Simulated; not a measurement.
# Atoms in KMgF₃

KMgF₃ (space group Pm3̄m, No. 221), a = 4.055 Å. This is the relaxed structure, by PBE.

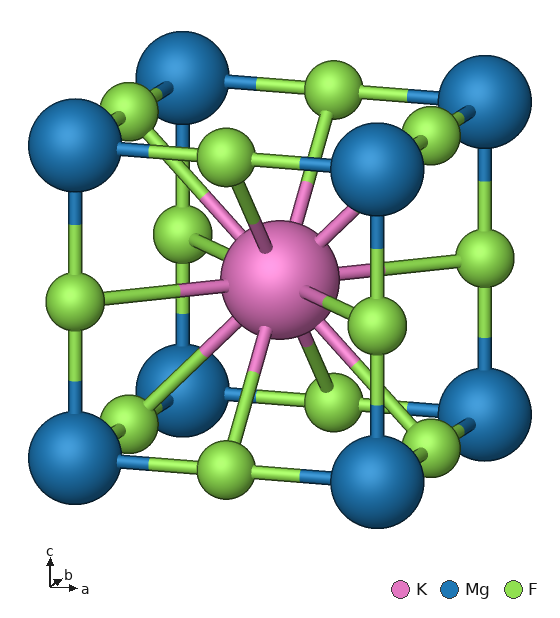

An atom on a face belongs half to this cell, one on an edge a quarter and one at a corner an eighth, since the neighbouring cells share it. That gives:

| element | place | drawn | share of each | atoms |
| --- | --- | --- | --- | --- |
| K | inside | 1 | 1 | 1 |
| Mg | at a corner | 8 | 1/8 | 1 |
| F | on an edge | 12 | 1/4 | 3 |

So the cell holds 1 K, 1 Mg and 3 F, which is one formula unit of KMgF₃.

Its volume is 66.68 Å³ and the atoms in it weigh 120.40 u, so the density is 120.40 × 1.6605 / 66.68 = 3.00 g/cm³.

Run time: 7.5 s on 4 threads of Intel Xeon at 2.50GHz (Skylake/Cascade Lake), shared host (cell relaxation, PBE, KMgF3, 5 atoms, k-mesh 6×6×6, cutoff 420 eV).
